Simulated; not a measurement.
Run report: PbSe, single-point calculation

PbSe (Fmm2, 4 atoms in the cell), computed with DFT PBE, spin-orbit coupling, plane waves, PAW.

The structure derives from a Materials Project entry. It belongs to a series of runs on one base structure; here: volume × 0.96, atoms carried along. Figures and captions count atoms from 1; the log counts them from 0 in places.

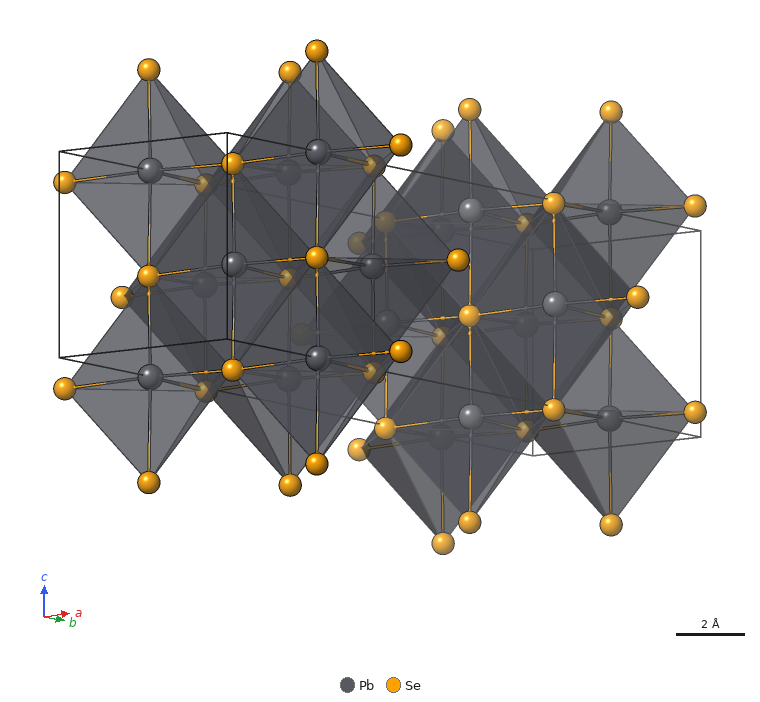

The structure (polyhedral view of the cell 4 times as large as that of the calculation, set on its symmetry axes, seen at an oblique angle; polyhedra are completed across the faces of the cell).

## The input
```yaml
crystal:
  lattice:
    - [0.0, 11.8386065662, 3.0832012255]
    - [3.0760087644, 0.0, 3.0832012255]
    - [3.0760087644, 11.8386065662, 0.0]
  atoms:
    - { symbol: Pb, position: [0.19073, 0.805267, 0.194733] }
    - { symbol: Pb, position: [0.805267, 0.19073, 0.80927] }
    - { symbol: Se, position: [0.674423, 0.295581, 0.704419] }
    - { symbol: Se, position: [0.295581, 0.674423, 0.325577] }
basis:
  ecutwfc: 420
  ecutrho_ratio: 4
kpoints:
  mp_grid: { grid: [4, 4, 4] }
hamiltonian:
  xc: pbe
scf:
  occupations: { method: gaussian, width: 0.05 }
output:
  forces: true
  stress: true
  eigenvalues: true
  populations: true
  topological_invariants: true
magnetization:
  noncollinear: true
  spin_orbit: true
```

Hardware: 8 threads of AMD EPYC (Zen 5), 32 GiB of memory available, shared host.

Launch command:
```bash
dft run input.yaml --threads 8 --pin off --max-ram 15360MiB --backend cpu --events-out ev --progress --plain --runs-dir out
```

## Output
```
basis.fft_grid_basis auto: the FFT boxes are laid along the combinations [[1, 0, -1], [0, 1, 0], [0, 0, 1]] of the cell's own vectors, 4.355, 4.355 and 12.232 Å long. The dense box has 30×30×90 points. Along the cell's own vectors, as sized, it would have 90×30×90, 3.00 times as many. basis.fft_grid_basis: typed keeps the cell's own vectors: state it where this run's energies or levels are differenced outside the engine with another run's, or held beside a run that keeps those vectors.
band count auto-derived: 90 (N_el = 60.0; filled up to band 60; 72 without output.topological_invariants, output.pair_interaction, output.eigenstates.de_dk, output.active_space.bands or, under a hybrid functional, output.transmission)
Engine: dft, x86_64-unknown-linux-gnu
Pseudopotentials: kind: paw_fr
Pseudopotential: Pb, paw_fr, valence charge 14, recommended cutoff 420 eV (normal), Pb.paw#standard-fr
Pseudopotential: Se, paw_fr, valence charge 16, recommended cutoff 420 eV (normal), Se.paw#standard-fr
Functional definition: PBE
  parameter kappa = 0.804
  parameter beta = 0.06672455060314922
  exchange = pbe_x(kappa = kappa, mu = beta*pi^2/3)
  correlation = pbe_c(beta = beta)
non-collinear run that drives no moment, with spin-orbit: no starting moment large enough to seed its density (crystal.atoms[].spin), no starting occupations that ask for one, no magnetisation constraint and no magnetic field, so the semilocal B_xc is pinned to zero
Crystal: 4 atoms, lattice volume = 224.554 Å³
Basis set: ecut = 420 eV, 4367 PW (Γ), FFT grids on a1−a3, a2, a3, exchange–correlation on 60×60×180 points (8 copies of the dense FFT grid, shifted against one another)
Bands: 90, of which v1, the nominal top of the filled ones, is band 60 counted from 1 (59 counted from 0)
Symmetry: 4 space group operations + 4 with time reversal
Magnetic group: BNS 42.220 (UNI 318), of the structure as read, at distance tolerance 6.1e-5 Å
k-points: 18 of 64 (time reversal used)
Projection manifold: j_resolved (fully-relativistic pseudo-atomic orbitals)
Non-local potential: Pb, projectors of the file, l = 0: 2, l = 1: 4, l = 2: 4, l = 3: 4
Non-local potential: Se, projectors of the file, l = 0: 2, l = 1: 4, l = 2: 6, l = 3: 2
PAW form: soft (Blöchl's): semilocal exchange-correlation on the pseudo side does not see the compensation charge
PAW one-centre angular grid: Pb, 590 points (default); XC on 96 Gauss nodes
PAW one-centre angular grid: Se, 590 points (default); XC on 96 Gauss nodes
Initial density: superposition of atomic densities (chi_scale 0.1, normalization cell, long waves kept (reshape's long-wave potential 0.00 eV rms))
Initial wavefunctions: pseudopotential atomic-orbital guess
Functional: x = pbe(κ = 0.804, μ = 0.2195149727645171), c = pbe(β = 0.06672455060314922)
iter 1 solved again at ethr=1.53e-3 eV; its pass at ethr=3.10e-3 eV (dr2=9.18e-1 eV) is discarded
SCF iter   1: F=—  HF=-34830.537666 eV  |F-HF|=—  |Δ(HF+E_count)|=         —  Δρ=1.52e-2  dr2=9.32e-1  dr2_m=0.00e0 (ungated)  ethr=1.53e-3  |M|=0.00e0 ∫|m|=0.00e0 μB  |m|>n=0.0e0 m-floor=0.0e0 τ_xc=0.0e0  β_m=0.30  ⟨swp⟩=5.7  Hψ=10941  notcnv=0  defer=4
preconditioner: auto → Resta (q_TF=auto, 2.190 Å⁻¹)  ε∞=1.9  [insulator: Δε(μ)=1.449 eV  Ē_g=16.974 eV  σ=0.050 eV  W_gap=1.00  n_scr=44 (ndim 8)  ℏωp=15.7 eV  f_vac=0.445  D(μ)=0.00/eV (n_scr^D=0)  ε∞_Penn≈1.9  vacuum switching on, ρ_ref=2.1e-2 e/Å³]
spin=Noncollinear: Resta preconditioning applied to the charge; magnetization (m_x, m_y, m_z) channels mix plain (no charge-response kernel on spin).
SCF iter   2: F=—  HF=-34830.360571 eV  |F-HF|=—  |Δ(HF+E_count)|=   1.77e-1  Δρ=9.50e-3  dr2=2.90e-1  dr2_m=0.00e0 (ungated)  ethr=1.53e-3  |M|=0.00e0 ∫|m|=0.00e0 μB  |m|>n=0.0e0 m-floor=0.0e0 τ_xc=0.0e0  β_m=0.47  ⟨swp⟩=3.2  Hψ=2222  notcnv=0  defer=121
SCF iter   3: F=—  HF=-34830.305166 eV  |F-HF|=—  |Δ(HF+E_count)|=   5.54e-2  Δρ=3.17e-3  dr2=2.21e-2  dr2_m=0.00e0 (ungated)  ethr=4.83e-4  |M|=0.00e0 ∫|m|=0.00e0 μB  |m|>n=0.0e0 m-floor=0.0e0 τ_xc=0.0e0  β_m=0.60  ⟨swp⟩=2.0  Hψ=1864  notcnv=0  defer=444
SCF iter   4: F=—  HF=-34830.307526 eV  |F-HF|=—  |Δ(HF+E_count)|=   2.36e-3  Δρ=6.89e-4  dr2=7.41e-4  dr2_m=0.00e0 (ungated)  ethr=3.68e-5  |M|=0.00e0 ∫|m|=0.00e0 μB  |m|>n=0.0e0 m-floor=0.0e0 τ_xc=0.0e0  β_m=0.67  ⟨swp⟩=2.2  Hψ=1594  notcnv=0  defer=444
SCF iter   5: F=—  HF=-34830.308042 eV  |F-HF|=—  |Δ(HF+E_count)|=   5.17e-4  Δρ=1.32e-4  dr2=3.38e-5  dr2_m=0.00e0 (ungated)  ethr=1.24e-6  |M|=0.00e0 ∫|m|=0.00e0 μB  |m|>n=0.0e0 m-floor=0.0e0 τ_xc=0.0e0  β_m=0.71  ⟨swp⟩=2.6  Hψ=2056  notcnv=0  defer=444
SCF iter   6: F=—  HF=-34830.308044 eV  |F-HF|=—  |Δ(HF+E_count)|=   1.14e-6  Δρ=4.69e-5  dr2=5.99e-6  dr2_m=0.00e0 (ungated)  ethr=5.64e-8  |M|=0.00e0 ∫|m|=0.00e0 μB  |m|>n=0.0e0 m-floor=0.0e0 τ_xc=0.0e0  β_m=0.73  ⟨swp⟩=2.1  Hψ=2397  notcnv=0  defer=444
SCF iter   7: F=—  HF=-34830.308046 eV  |F-HF|=—  |Δ(HF+E_count)|=   2.77e-6  Δρ=1.41e-5  dr2=1.06e-6  dr2_m=0.00e0 (ungated)  ethr=9.98e-9  |M|=0.00e0 ∫|m|=0.00e0 μB  |m|>n=0.0e0 m-floor=0.0e0 τ_xc=0.0e0  β_m=0.68  ⟨swp⟩=2.0  Hψ=1896  notcnv=0  defer=444
SCF iter   8: F=-34830.308047 eV  HF=-34830.308046 eV  |F-HF|=2.20e-8  |Δ(HF+E_count)|=   1.38e-7  Δρ=3.66e-6  dr2=2.65e-8  dr2_m=0.00e0 (ungated)  ethr=1.67e-10  |M|=0.00e0 ∫|m|=0.00e0 μB  |m|>n=0.0e0 m-floor=0.0e0 τ_xc=0.0e0  ⟨swp⟩=12.9  Hψ=10672  notcnv=0
Converged-ψ floor refinement (derivative, response, wavefunction or occupation consumer): ⟨swp⟩=7.9  Hψ=11562  notcnv=0
SCF 1 converged in 8 iterations: F = -34830.308047 eV  dr2 = 2.65e-8
  greatest PAW one-centre occupation: 0.999 electrons in one spin orbital (limit 2), on the Se atom at site 3 (counted from 0), in its partial waves of l = 2
```

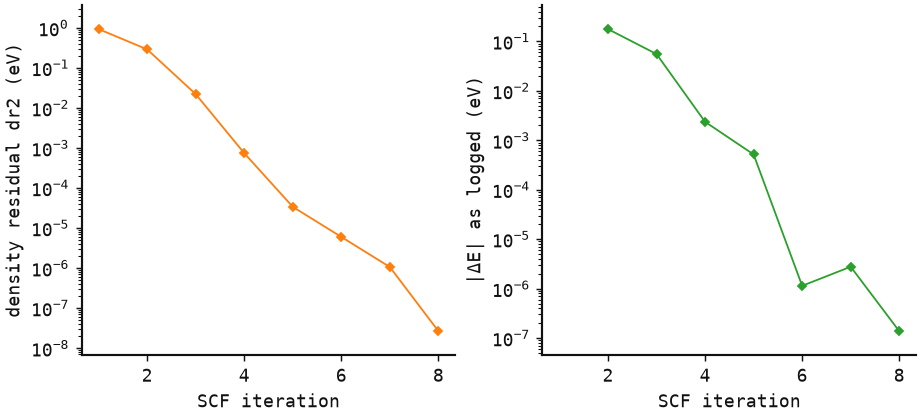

Convergence of the self-consistent field: density residual dr2 and size of the energy change against the SCF iteration. The residual falls at every step.

```
NSCF: frozen V_eff on 32 k-points
SCF converged after 8 iterations
Magnetization: |M| = 0.0000 μB,  M = (+0.0000, +0.0000, +0.0000) μB
Absolute magnetization: 0.0000 μB (∫|m|)
  site 0: m = (+0.0000, +0.0000, +0.0000) μB, |m| = 0.0000 μB  (R = 1.15 Å)
  site 1: m = (+0.0000, +0.0000, +0.0000) μB, |m| = 0.0000 μB  (R = 1.15 Å)
  site 2: m = (+0.0000, +0.0000, +0.0000) μB, |m| = 0.0000 μB  (R = 1.15 Å)
  site 3: m = (+0.0000, +0.0000, +0.0000) μB, |m| = 0.0000 μB  (R = 1.15 Å)
Free energy (F): -34830.308047 eV
Harris-Foulkes:  -34830.308046 eV  (|F-HF|=2.20e-8)
Internal energy: -34830.308047 eV  (E = F + TS)
E sigma→0 (E₀):  -34830.308047 eV
Fermi energy:    2.655123 eV
--- Per-component energies (eV) ---
  E_band       = -1232.523634
  E_kinetic    = 813.901874
  E_local      = -17883.088151  (includes V_loc(G=0)·N_el)
  E_nonlocal   = -489.854267
  E_hartree    = 8508.362553
  E_xc         = -650.481524
  E_vxc        = -461.714777  (∫ρ·V_xc dr)
  E_paw        = -24711.116438  (= ΣΔE_a)
  E_vpaw       = -228.486852  (= ΣTr[D̂ρ^β])
  E_aug_tail   = -0.001112  (compensation charges beyond the density's cutoff)
  E_ewald      = -418.030982
  E_smearing   = -0.000000  (= −TS)
  E_closure    = -0.000000  (closes the sum)
  Σ components = -34830.308047   (vs F -34830.308047, Δ=0.00e0)
--- Forces (eV/Å), atoms counted from 1 ---
  atom   1  Pb    -0.00000000    -0.13537255    -0.01397050
  atom   2  Pb    -0.00000000     0.13537255    -0.01397050
  atom   3  Se     0.00000000    -0.06958079     0.01397160
  atom   4  Se     0.00000000     0.06958079     0.01397160
  max |Σ_I F_I| component: 2.21e-6 eV/Å
--- Stress (GPa, compression-positive) ---
        1.001926      -0.000000      -0.000000
       -0.000000       0.404050       0.000000
       -0.000000       0.000000       0.969351
  P = ⅓ Tr σ = 0.7918 GPa (7.918 kbar)
--- Band table (eV; the first three rows and the last of 18) ---
  k-point 0: bands = ["-45.2041", "-45.2041", "-45.2041", "-45.2041", "-45.2005", "-45.2005", "-45.2004", "-45.2004", "-44.3111", "-44.3111", "-44.3111", "-44.3111", "-44.3089", "-44.3089", "-44.3088", "-44.3088", "-44.3060", "-44.3060", "-44.3059", "-44.3059", "-15.6292", "-15.6292", "-15.6141", "-15.6141", "-15.6114", "-15.6114", "-15.6038", "-15.6038", "-13.1509", "-13.1509", "-13.0547", "-13.0547", "-13.0472", "-13.0472", "-13.0457", "-13.0457", "-13.0434", "-13.0434", "-13.0026", "-13.0026", "-10.8692", "-10.8692", "-9.6878", "-9.6878", "-4.8835", "-4.8835", "-4.0407", "-4.0407", "-1.0731", "-1.0731", "-0.6673", "-0.6673", "-0.2314", "-0.2314", "0.2815", "0.2815", "0.7846", "0.7846", "1.5451", "1.5451", "3.9717", "3.9717", "5.9142", "5.9142", "6.3718", "6.3718", "6.3941", "6.3941", "6.7184", "6.7184", "7.6242", "7.6242", "7.7534", "7.7534", "8.3697", "8.3697", "8.4318", "8.4318", "9.0052", "9.0052", "10.1564", "10.1564", "10.3580", "10.3580", "10.5542", "10.5542", "11.4594", "11.4594", "11.7909", "11.7909"]
  k-point 1: bands = ["-45.2041", "-45.2041", "-45.2041", "-45.2041", "-45.2005", "-45.2004", "-45.2004", "-45.2004", "-44.3111", "-44.3111", "-44.3111", "-44.3111", "-44.3089", "-44.3088", "-44.3088", "-44.3088", "-44.3060", "-44.3060", "-44.3059", "-44.3059", "-15.6253", "-15.6249", "-15.6154", "-15.6152", "-15.6093", "-15.6084", "-15.6036", "-15.6033", "-13.1286", "-13.1271", "-13.0640", "-13.0635", "-13.0514", "-13.0487", "-13.0398", "-13.0387", "-13.0358", "-13.0350", "-13.0124", "-13.0117", "-10.5869", "-10.5857", "-9.6688", "-9.6669", "-5.4895", "-5.4869", "-4.7898", "-4.7884", "-0.7773", "-0.7730", "-0.1364", "-0.0950", "0.2965", "0.3466", "0.7575", "0.8157", "1.2983", "1.3430", "1.5705", "1.5915", "3.6998", "3.7028", "4.7933", "4.7991", "5.3824", "5.4353", "5.6920", "5.7188", "6.2583", "6.2780", "6.4169", "6.5383", "6.9420", "6.9626", "8.5385", "8.5513", "8.7350", "8.7430", "9.6323", "9.6513", "9.8100", "9.8214", "10.5983", "10.6198", "10.7097", "10.7232", "10.9499", "10.9585", "11.9463", "11.9555"]
  k-point 2: bands = ["-45.2041", "-45.2041", "-45.2041", "-45.2041", "-45.2004", "-45.2004", "-45.2004", "-45.2004", "-44.3111", "-44.3111", "-44.3111", "-44.3111", "-44.3088", "-44.3088", "-44.3088", "-44.3088", "-44.3059", "-44.3059", "-44.3059", "-44.3059", "-15.6192", "-15.6192", "-15.6191", "-15.6191", "-15.6044", "-15.6044", "-15.6043", "-15.6043", "-13.0912", "-13.0912", "-13.0872", "-13.0872", "-13.0456", "-13.0456", "-13.0399", "-13.0399", "-13.0250", "-13.0250", "-13.0236", "-13.0236", "-9.9645", "-9.9645", "-9.9642", "-9.9642", "-5.7304", "-5.7304", "-5.7301", "-5.7301", "0.1092", "0.1092", "0.1108", "0.1108", "0.9835", "0.9835", "1.0243", "1.0243", "1.9067", "1.9067", "1.9905", "1.9905", "3.3198", "3.3198", "3.3590", "3.3590", "4.5826", "4.5826", "4.6054", "4.6054", "5.3319", "5.3319", "5.3686", "5.3686", "7.8425", "7.8425", "8.2362", "8.2362", "8.9836", "8.9836", "9.8311", "9.8311", "10.7118", "10.7118", "11.4340", "11.4340", "11.7648", "11.7648", "11.7740", "11.7740", "12.0410", "12.0410"]
  k-point 17: bands = ["-45.2041", "-45.2041", "-45.2041", "-45.2041", "-45.2004", "-45.2004", "-45.2004", "-45.2004", "-44.3111", "-44.3111", "-44.3111", "-44.3111", "-44.3089", "-44.3089", "-44.3088", "-44.3088", "-44.3060", "-44.3060", "-44.3059", "-44.3059", "-15.6262", "-15.6262", "-15.6233", "-15.6233", "-15.6083", "-15.6083", "-15.6058", "-15.6058", "-13.1435", "-13.1435", "-13.1390", "-13.1390", "-13.0538", "-13.0538", "-13.0508", "-13.0508", "-13.0069", "-13.0069", "-13.0063", "-13.0063", "-9.5624", "-9.5624", "-9.5592", "-9.5592", "-4.9725", "-4.9725", "-4.9557", "-4.9557", "-2.1701", "-2.1701", "-2.1417", "-2.1417", "-0.8980", "-0.8980", "-0.8556", "-0.8556", "0.5762", "0.5762", "0.6171", "0.6171", "5.5425", "5.5425", "5.5791", "5.5791", "7.1473", "7.1473", "7.1826", "7.1826", "7.6733", "7.6733", "7.6933", "7.6933", "8.5150", "8.5150", "8.6220", "8.6220", "9.4416", "9.4416", "9.6638", "9.6638", "9.8640", "9.8640", "10.3669", "10.3669", "10.6798", "10.6798", "10.7263", "10.7263", "11.9175", "11.9175"]
--- Löwdin populations: 4 sites ---
  site symbol       q [e]
     0     Pb     13.5699
     1     Pb     13.5699
     2     Se     16.3650
     3     Se     16.3650
  spilling = 0.002168 (of n_electrons = 60.000000)
--- Topological invariants of the lowest 60 bands, as many as the electrons (of this functional, at the state reached) ---
  Z2 = 0;(000)
  bands 60 and 61 are separated throughout the zone, as estimated from the states at the SCF's k-points
  smallest direct gap kept (no minimum is searched for): 0.8222 eV, known to 8.5e-4 eV, at k = (0.4062, 0.5781, 0.4062) in reciprocal vectors
  plane       ν
  k1 = 0      0
  k1 = 1/2    0
  k2 = 0      0
  k2 = 1/2    0
  k3 = 0      0
  k3 = 1/2    0
```

## File populations.tsv
```
# site	symbol	l	j	q
# orbitals = lowdin
# n_electrons = 60.000000
# spilling = 0.002168
0	Pb	0_6S	0.5	1.921662
0	Pb	1_6P	0.5	0.694322
0	Pb	1_6P	1.5	0.957870
0	Pb	2_5D	1.5	3.998734
0	Pb	2_5D	2.5	5.997353
1	Pb	0_6S	0.5	1.921662
1	Pb	1_6P	0.5	0.694322
1	Pb	1_6P	1.5	0.957870
1	Pb	2_5D	1.5	3.998734
1	Pb	2_5D	2.5	5.997353
2	Se	0_4S	0.5	1.832060
2	Se	1_4P	0.5	1.552087
2	Se	1_4P	1.5	2.981049
2	Se	2_3D	1.5	3.999928
2	Se	2_3D	2.5	5.999909
3	Se	0_4S	0.5	1.832060
3	Se	1_4P	0.5	1.552087
3	Se	1_4P	1.5	2.981049
3	Se	2_3D	1.5	3.999928
3	Se	2_3D	2.5	5.999909
```

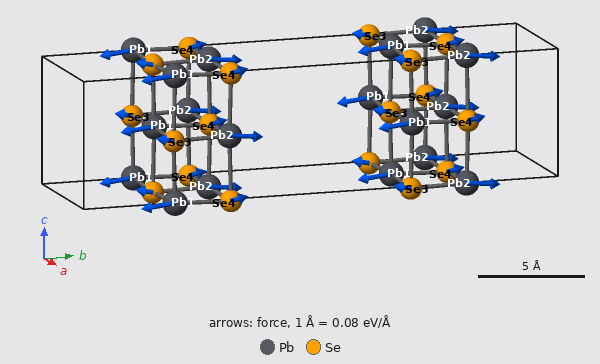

Forces on the atoms as blue arrows (ball-and-stick view of the cell 4 times as large as that of the calculation, set on its symmetry axes, seen slightly off an axis; atoms are numbered from 1 in the order of the input). The largest act on Pb1, Pb2 (0.14 eV/Å); Se3, Se4 (0.07 eV/Å). The geometry is not a stationary point of this energy.

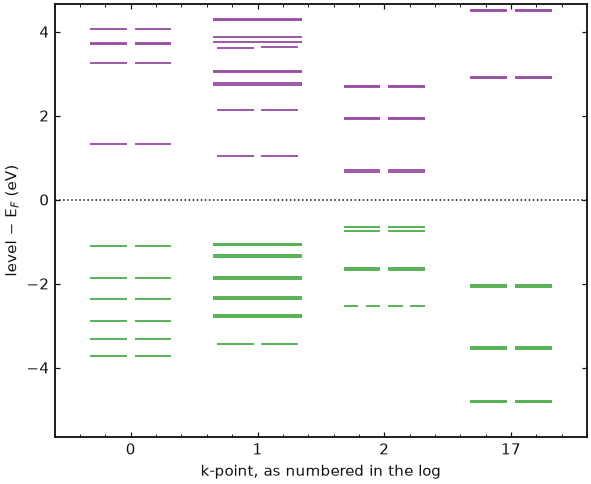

Kohn–Sham levels near the Fermi level (dotted) at the few k-points that the log prints; levels within 0.02 eV of each other stand side by side. Among these points the highest filled and lowest empty levels are 1.33 eV apart, which is the gap on the mesh.

## Summary

- outcome: converged
- space group (tolerance 0.01 Å): Fmm2 (42)
- electrons treated: 60
- free energy: −34830.3080 eV
- Fermi energy: 2.655 eV
- gap on the k-point mesh: 1.33 eV
- net moment of the cell: 0.00 μB
- integrated absolute moment: 0.00 μB
- pressure: 0.79 GPa
- largest force (length of the vector): 0.136 eV/Å
- wall time: 84 s (CPU time 9.7 min)
- peak memory: 7.2 GiB
